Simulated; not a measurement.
# Counting the atoms in a cell of AlFe₃

AlFe₃, cubic, space group Pm3̄m (No. 221), a = 3.599 Å. This is the relaxed structure, by PBEsol.

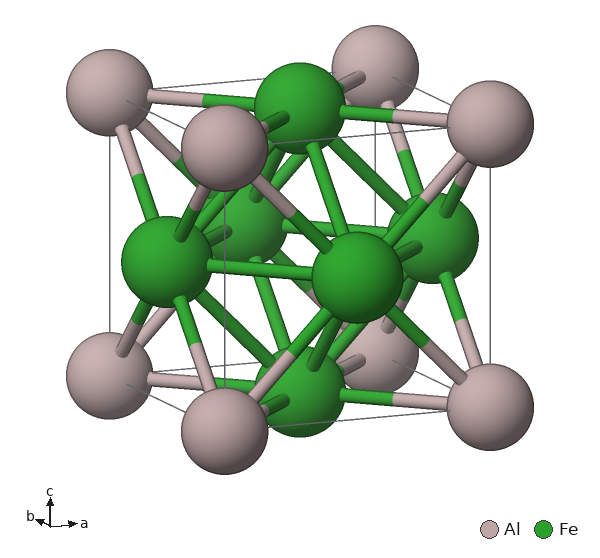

An atom on a face belongs half to this cell, one on an edge a quarter and one at a corner an eighth, since the neighbouring cells share it. That gives:

```
element        place  drawn  share of each  atoms
     Al  at a corner      8            1/8      1
     Fe    on a face      6            1/2      3
```

So the cell holds 1 Al and 3 Fe, which is one formula unit of AlFe₃.

Its volume is 46.60 Å³ and the atoms in it weigh 194.52 u, so the density is 194.52 × 1.6605 / 46.60 = 6.93 g/cm³.

The structure is taken as given: this run doesn't tell whether it is the form that the compound takes at room conditions.

The run (cell relaxation, PBEsol, spin-polarised, AlFe3, 4 atoms, k-mesh 11×11×11, cutoff 420 eV) took 15 s on 4 threads of Arm Neoverse V2, shared host.
